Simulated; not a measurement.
# Ta on the Si site in SiO₂: how the atoms around it move

Ta on the Si site in SiO₂, a crystal with space group P3₁21: charge state +1, in a supercell of 72 atoms. The atoms were relaxed with r²SCAN.

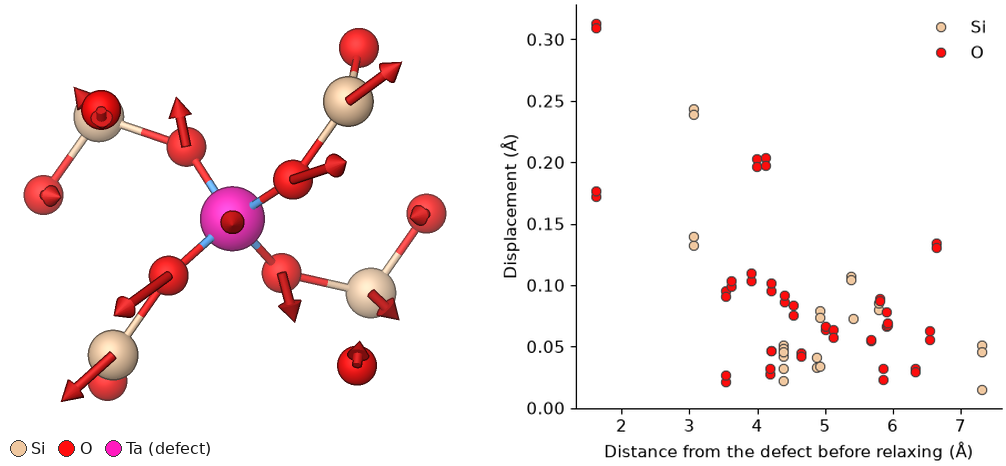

Left: the surroundings of the defect before relaxing, with arrows 5 times as long as the displacements. Right: how far each other atom moves.

The nearest neighbours of the Ta atom are four O. Their distance from it grows from 1.61 to 1.84 Å on average. Ta itself leaves the site's centre by 0.14 Å. The largest displacement of another atom is 0.31 Å; beyond 4.9 Å, half the shortest distance between a defect and its periodic image, no atom moves by more than 0.14 Å.

Cost of the run (relaxation of atoms, r2SCAN, TaSi23O48, 72 atoms, charge +1, k-mesh 1×1×1, cutoff 500 eV): 2.1 min of wall time on 4 threads of Arm Neoverse V1, shared host.
